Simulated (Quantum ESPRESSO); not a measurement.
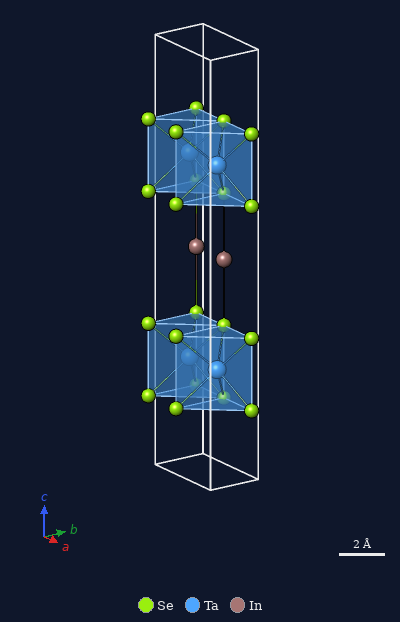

**Figure 1.** The structure (polyhedral view of the 2 × 1 repeat of the cell, with the vacuum cut short, seen slightly off an axis; polyhedra are completed across the faces of the cell).

## Run report: Ta2InSe4, workfunction calculation (part 1 of 2)

The run: workfunction calculation of Ta2InSe4 (slab, 7 atoms in the cell). Method and program: Kohn-Sham DFT of a periodic cell, PBE, JTH 2.0 PBE, no spin polarisation (Quantum ESPRESSO 7.5).

The structure derives from a Materials Project entry.

**The input**
```
&CONTROL
  calculation = 'scf'
  prefix = 'pwscf'
  outdir = './tmp'
  pseudo_dir = './pseudo'
  tprnfor = .true.
  disk_io = 'low'
/
&SYSTEM
  ibrav = 0
  nat = 7
  ntyp = 3
  ecutwfc = 45
  ecutrho = 270
  nbnd = 42
  occupations = 'smearing'
  smearing = 'mp'
  degauss = 0.00999582
/
&ELECTRONS
  conv_thr = 7d-09
  electron_maxstep = 150
  mixing_beta = 0.3
  mixing_mode = 'local-TF'
  tqr = .true.
/
ATOMIC_SPECIES
Se    78.9710 Se.GGA_PBE-JTH.UPF
Ta   180.9479 Ta.GGA_PBE-JTH.UPF
In   114.8180 In.GGA_PBE-JTH.UPF
CELL_PARAMETERS angstrom
   3.4409792069    0.0000000000    0.0000000000
  -1.7204896035    2.9799754070    0.0000000000
   0.0000000000    0.0000000000   27.6584868068
ATOMIC_POSITIONS crystal
Se     0.3333333300    0.6666666600    0.2711645092
Ta     0.6666666700    0.3333333400    0.3310121583
Se     0.3333333300    0.6666666600    0.3908598074
In     0.3333333300    0.6666666600    0.5000000000
Se     0.3333333300    0.6666666600    0.6091401926
Ta     0.6666666700    0.3333333400    0.6689878417
Se     0.3333333300    0.6666666600    0.7288354908
K_POINTS automatic
9 9 1 0 0 0
```

**File pp_density.in**
```
&INPUTPP
  prefix = 'pwscf'
  outdir = './tmp'
  filplot = 'density.dat'
  plot_num = 0
/
&PLOT
  nfile = 1
  filepp(1) = 'density.dat'
  iflag = 3
  output_format = 6
  fileout = 'density.cube'
/
```

**File pp_potential.in**
```
&INPUTPP
  prefix = 'pwscf'
  outdir = './tmp'
  filplot = 'potential.dat'
  plot_num = 11
/
&PLOT
  nfile = 1
  filepp(1) = 'potential.dat'
  iflag = 3
  output_format = 6
  fileout = 'potential.cube'
/
```

Hardware: 2 threads of Arm Neoverse V1, 24 GiB of memory available, shared host.

Run as:
```bash
OMP_NUM_THREADS=1 mpirun -n 2 pw.x -nk 2 -in pw.in > pw.out
OMP_NUM_THREADS=1 mpirun -n 1 pp.x -in pp_density.in > pp_density.out
OMP_NUM_THREADS=1 mpirun -n 1 pp.x -in pp_potential.in > pp_potential.out
```

**Output**
```
This program is part of the open-source Quantum ESPRESSO suite
     for quantum simulation of materials; please cite
         "P. Giannozzi et al., J. Phys.:Condens. Matter 21 395502 (2009);
         "P. Giannozzi et al., J. Phys.:Condens. Matter 29 465901 (2017);
         "P. Giannozzi et al., J. Chem. Phys. 152 154105 (2020);
          URL
     in publications or presentations arising from this work. More details at

     file Se.GGA_PBE-JTH.UPF: wavefunction(s)  0S 4P 0P renormalized
     file Ta.GGA_PBE-JTH.UPF: wavefunction(s)  5S 6S 5P 6P 5D 0D renormalized
     file In.GGA_PBE-JTH.UPF: wavefunction(s)  0S 5P 0P 4D 0D renormalized
     Message from routine setup:
     using ibrav=0 with symmetry is DISCOURAGED, use correct ibrav instead

     K-points division:     npool     =       2
     Subspace diagonalization in iterative solution of the eigenvalue problem:
     a serial algorithm will be used

     G-vector sticks info
     --------------------
     sticks:   dense  smooth     PW     G-vecs:    dense   smooth      PW
     Sum         769     517    163               142989    77839   12933

     Using Slab Decomposition

     bravais-lattice index     =            0
     lattice parameter (alat)  =       6.5025  a.u.
     unit-cell volume          =    1913.9022 (a.u.)^3
     number of atoms/cell      =            7
     number of atomic types    =            3
     number of electrons       =        63.00
     number of Kohn-Sham states=           42
     kinetic-energy cutoff     =      45.0000  Ry
     charge density cutoff     =     270.0000  Ry
     scf convergence threshold =      7.0E-09
     mixing beta               =       0.3000
     number of iterations used =            8  local-TF  mixing
     Exchange-correlation= SLA PW PBX PBC
                           (   1   4   3   4   0   0   0)

     celldm(1)=   6.502508  celldm(2)=   0.000000  celldm(3)=   0.000000
     celldm(4)=   0.000000  celldm(5)=   0.000000  celldm(6)=   0.000000

     crystal axes: (cart. coord. in units of alat)
               a(1) = (   1.000000   0.000000   0.000000 )
               a(2) = (  -0.500000   0.866025   0.000000 )
               a(3) = (   0.000000   0.000000   8.037970 )

     reciprocal axes: (cart. coord. in units 2 pi/alat)
               b(1) = (  1.000000  0.577350 -0.000000 )
               b(2) = (  0.000000  1.154701  0.000000 )
               b(3) = (  0.000000 -0.000000  0.124410 )

     PseudoPot. # 1 for Se read from file:
     Se.GGA_PBE-JTH.UPF
     Pseudo is Projector augmented-wave + core cor, Zval =  6.0
     Generated using ATOMPAW code
     Shape of augmentation charge: BESSEL
     Using radial grid of 1059 points,  4 beta functions with:
                l(1) =   0
                l(2) =   0
                l(3) =   1
                l(4) =   1
     Q(r) pseudized with 0 coefficients

     PseudoPot. # 2 for Ta read from file:
     Ta.GGA_PBE-JTH.UPF
     Pseudo is Projector augmented-wave + core cor, Zval = 13.0
     Generated using ATOMPAW code
     Shape of augmentation charge: SINC**2
     Using radial grid of 1120 points,  6 beta functions with:
                l(1) =   0
                l(2) =   0
                l(3) =   1
                l(4) =   1
                l(5) =   2
                l(6) =   2
     Q(r) pseudized with 0 coefficients

     PseudoPot. # 3 for In read from file:
     In.GGA_PBE-JTH.UPF
     Pseudo is Projector augmented-wave + core cor, Zval = 13.0
     Generated using ATOMPAW code
     Shape of augmentation charge: BESSEL
     Using radial grid of 1088 points,  6 beta functions with:
                l(1) =   0
                l(2) =   0
                l(3) =   1
                l(4) =   1
                l(5) =   2
                l(6) =   2
     Q(r) pseudized with 0 coefficients

     atomic species   valence    mass     pseudopotential
     Se                6.00    78.97100     Se( 1.00)
     Ta               13.00   180.94790     Ta( 1.00)
     In               13.00   114.81800     In( 1.00)

     12 Sym. Ops. (no inversion) found

   Cartesian axes

     site n.     atom                  positions (alat units)
         1        Se     tau(   1) = (  -0.0000000   0.5773503   2.1796121  )
         2        Ta     tau(   2) = (   0.5000000   0.2886751   2.6606657  )
         3        Se     tau(   3) = (  -0.0000000   0.5773503   3.1417193  )
         4        In     tau(   4) = (  -0.0000000   0.5773503   4.0189849  )
         5        Se     tau(   5) = (  -0.0000000   0.5773503   4.8962504  )
         6        Ta     tau(   6) = (   0.5000000   0.2886751   5.3773040  )
         7        Se     tau(   7) = (  -0.0000000   0.5773503   5.8583576  )

     number of k points=    12  Methfessel-Paxton smearing, width (Ry)=  0.0100
                       cart. coord. in units 2pi/alat
        k(    1) = (   0.0000000   0.0000000   0.0000000), wk =   0.0246914
        k(    2) = (   0.0000000   0.1283001   0.0000000), wk =   0.1481481
        k(    3) = (   0.0000000   0.2566001   0.0000000), wk =   0.1481481
        k(    4) = (   0.0000000   0.3849002   0.0000000), wk =   0.1481481
        k(    5) = (   0.0000000   0.5132002   0.0000000), wk =   0.1481481
        k(    6) = (   0.1111111   0.1924501   0.0000000), wk =   0.1481481
        k(    7) = (   0.1111111   0.3207501   0.0000000), wk =   0.2962963
        k(    8) = (   0.1111111   0.4490502   0.0000000), wk =   0.2962963
        k(    9) = (   0.1111111   0.5773503   0.0000000), wk =   0.1481481
        k(   10) = (   0.2222222   0.3849002   0.0000000), wk =   0.1481481
        k(   11) = (   0.2222222   0.5132002   0.0000000), wk =   0.2962963
        k(   12) = (   0.3333333   0.5773503   0.0000000), wk =   0.0493827

     Dense  grid:   142989 G-vectors     FFT dimensions: (  36,  36, 288)

     Smooth grid:    77839 G-vectors     FFT dimensions: (  27,  27, 225)
     Real space treatment of Q(r)

     Check: negative core charge=   -0.000006

     Initializing real-space augmentation for DENSE grid
     Message from routine real_space_q:
     integrated real space q too different from target q
     Largest difference:   0.000061 for atom type # 2

     Initial potential from superposition of free atoms

     starting charge      62.9943, renormalised to      63.0000

     negative rho (up, down):  1.483E-03 0.000E+00
     Starting wfcs are   86 randomized atomic wfcs
     Checking if some PAW data can be deallocated...

     Self-consistent Calculation

     iteration #  1     ecut=    45.00 Ry     beta= 0.30
     Davidson diagonalization with overlap
     ethr =  1.00E-02,  avg # of iterations =  2.4

     Threshold (ethr) on eigenvalues was too large:
     Diagonalizing with lowered threshold

     Davidson diagonalization with overlap
     ethr =  8.65E-04,  avg # of iterations =  1.5

     negative rho (up, down):  1.521E-03 0.000E+00

     total energy              =   -2622.74713580 Ry
     estimated scf accuracy    <       0.56784077 Ry

     iteration #  2     ecut=    45.00 Ry     beta= 0.30
     Davidson diagonalization with overlap
     ethr =  9.01E-04,  avg # of iterations =  1.1

     negative rho (up, down):  4.632E-03 0.000E+00

     total energy              =   -2622.65187943 Ry
     estimated scf accuracy    <       0.40889606 Ry

     iteration #  3     ecut=    45.00 Ry     beta= 0.30
     Davidson diagonalization with overlap
     ethr =  6.49E-04,  avg # of iterations =  3.0

     negative rho (up, down):  2.873E-03 0.000E+00

     total energy              =   -2622.69670574 Ry
     estimated scf accuracy    <       0.05164310 Ry

     iteration #  4     ecut=    45.00 Ry     beta= 0.30
     Davidson diagonalization with overlap
     ethr =  8.20E-05,  avg # of iterations =  4.8

     negative rho (up, down):  2.336E-03 0.000E+00

     total energy              =   -2622.70154521 Ry
     estimated scf accuracy    <       0.00880699 Ry

     iteration #  5     ecut=    45.00 Ry     beta= 0.30
     Davidson diagonalization with overlap
     ethr =  1.40E-05,  avg # of iterations =  6.3

     negative rho (up, down):  2.173E-03 0.000E+00

     total energy              =   -2622.70165699 Ry
     estimated scf accuracy    <       0.00225381 Ry

     iteration #  6     ecut=    45.00 Ry     beta= 0.30
     Davidson diagonalization with overlap
     ethr =  3.58E-06,  avg # of iterations =  4.3

     negative rho (up, down):  2.824E-03 0.000E+00

     total energy              =   -2622.70162250 Ry
     estimated scf accuracy    <       0.00099872 Ry

     iteration #  7     ecut=    45.00 Ry     beta= 0.30
     Davidson diagonalization with overlap
     ethr =  1.59E-06,  avg # of iterations =  5.1

     negative rho (up, down):  2.885E-03 0.000E+00

     total energy              =   -2622.70165161 Ry
     estimated scf accuracy    <       0.00072128 Ry

     iteration #  8     ecut=    45.00 Ry     beta= 0.30
     Davidson diagonalization with overlap
     ethr =  1.14E-06,  avg # of iterations =  1.3

     negative rho (up, down):  2.560E-03 0.000E+00

     total energy              =   -2622.70147129 Ry
     estimated scf accuracy    <       0.00090903 Ry

     iteration #  9     ecut=    45.00 Ry     beta= 0.30
     Davidson diagonalization with overlap
     ethr =  1.14E-06,  avg # of iterations =  3.9

     negative rho (up, down):  2.503E-03 0.000E+00

     total energy              =   -2622.70159392 Ry
     estimated scf accuracy    <       0.00057500 Ry

     iteration # 10     ecut=    45.00 Ry     beta= 0.30
     Davidson diagonalization with overlap
     ethr =  9.13E-07,  avg # of iterations =  1.0

     negative rho (up, down):  3.348E-03 0.000E+00

     total energy              =   -2622.70149530 Ry
     estimated scf accuracy    <       0.00050455 Ry

     iteration # 11     ecut=    45.00 Ry     beta= 0.30
     Davidson diagonalization with overlap
     ethr =  8.01E-07,  avg # of iterations =  3.3

     negative rho (up, down):  3.056E-03 0.000E+00

     total energy              =   -2622.70156350 Ry
     estimated scf accuracy    <       0.00015710 Ry

     iteration # 12     ecut=    45.00 Ry     beta= 0.30
     Davidson diagonalization with overlap
     ethr =  2.49E-07,  avg # of iterations =  1.0

     negative rho (up, down):  3.064E-03 0.000E+00

     total energy              =   -2622.70157104 Ry
     estimated scf accuracy    <       0.00005529 Ry

     iteration # 13     ecut=    45.00 Ry     beta= 0.30
     Davidson diagonalization with overlap
     ethr =  8.78E-08,  avg # of iterations =  1.8

     negative rho (up, down):  3.221E-03 0.000E+00

     total energy              =   -2622.70157443 Ry
     estimated scf accuracy    <       0.00000316 Ry

     iteration # 14     ecut=    45.00 Ry     beta= 0.30
     Davidson diagonalization with overlap
     ethr =  5.01E-09,  avg # of iterations =  2.0

     negative rho (up, down):  3.325E-03 0.000E+00

     total energy              =   -2622.70157581 Ry
     estimated scf accuracy    <       0.00000152 Ry

     iteration # 15     ecut=    45.00 Ry     beta= 0.30
     Davidson diagonalization with overlap
     ethr =  2.42E-09,  avg # of iterations =  2.0

     negative rho (up, down):  3.361E-03 0.000E+00

     total energy              =   -2622.70157713 Ry
     estimated scf accuracy    <       0.00000015 Ry

     iteration # 16     ecut=    45.00 Ry     beta= 0.30
     Davidson diagonalization with overlap
     ethr =  2.41E-10,  avg # of iterations =  2.0

     negative rho (up, down):  3.387E-03 0.000E+00
```

Timing: the Quantum ESPRESSO run behind this needed 2 min on 2 MPI ranks of Arm Neoverse V1. The machine was shared with other jobs, which can slow a run.
